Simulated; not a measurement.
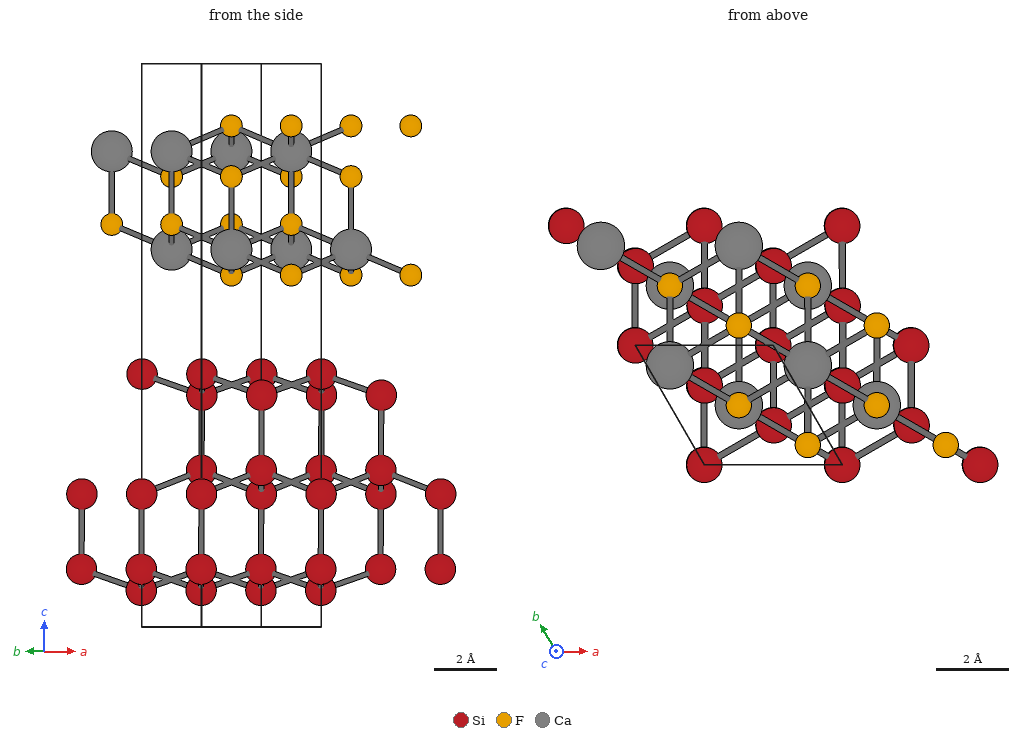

A ball-and-stick picture of a periodic stack of two materials, seen from the side and from above; the box is the simulation cell in a reduced setting, and 2×2 cells are drawn in the plane (a layer on the cell's face shows at both ends).

State the materials and surface orientations.

Si (1 1 1) (Fd-3m, 6 atoms) and CaF2 (1 1 1) (Fm-3m, 6 atoms).

Give the in-plane cell and the period of the stack.

The in-plane vectors are 3.87 and 3.87 Å long, those of Si, to which CaF2 is strained; the stack repeats after 18.2 Å.

The atoms and the stacking vector were relaxed with the program, DFT PBE, scalar-relativistic, plane waves, PAW, the in-plane cell held. The two parents, named as they started, are listed structures, not always the stable forms, and thin layers can change their stacking on relaxation.

Run time: the PBE cell relaxation behind this (12 atoms in its input) took 3.4 min (wall time) on 4 threads of Intel Xeon at 2.7 GHz, with a peak memory of 0.95 GiB. The host was shared, and the program was a development build.
